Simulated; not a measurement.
# KI: infrared lines

KI, cubic, space group Fm3̄m (No. 225); a = 6.818 Å. Zone-centre modes computed with LDA by linear response (a plane-wave cutoff of 871 eV and 6 × 6 × 6 k-points), at the computed lattice constants. Each line is drawn with a width of 4 cm⁻¹, chosen for the plot; the lines are those of transverse modes, and the longitudinal ones of polar modes lie higher.

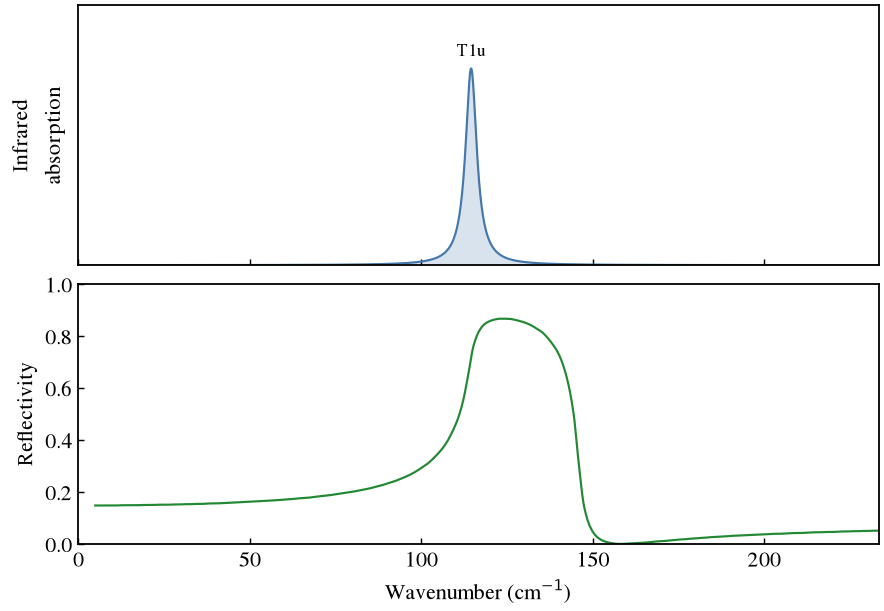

With two atoms in the primitive cell there are 3 optical modes. The two transverse ones lie at 114.6 cm⁻¹; the longitudinal one is lifted by its electric field. The crystal has a centre of inversion, so no mode shows in both spectra. The vibrations raise the dielectric constant from 3.12 (electrons alone) to 5.06. By the Lyddane–Sachs–Teller relation the longitudinal partner of the single infrared mode then lies at 146 cm⁻¹. More than 80 % of the light is reflected from about 115 to 135 cm⁻¹: the reststrahlen band. The reflectivity treats each mode as an oscillator whose damping is assumed to be 2 % of its frequency.

Run time: 1.9 min on 4 threads of Intel Xeon at 2.70GHz, shared host (DFPT phonons and Raman tensors, LDA, KI, 2 atoms, k-mesh 6×6×6, cutoff 870.8 eV).
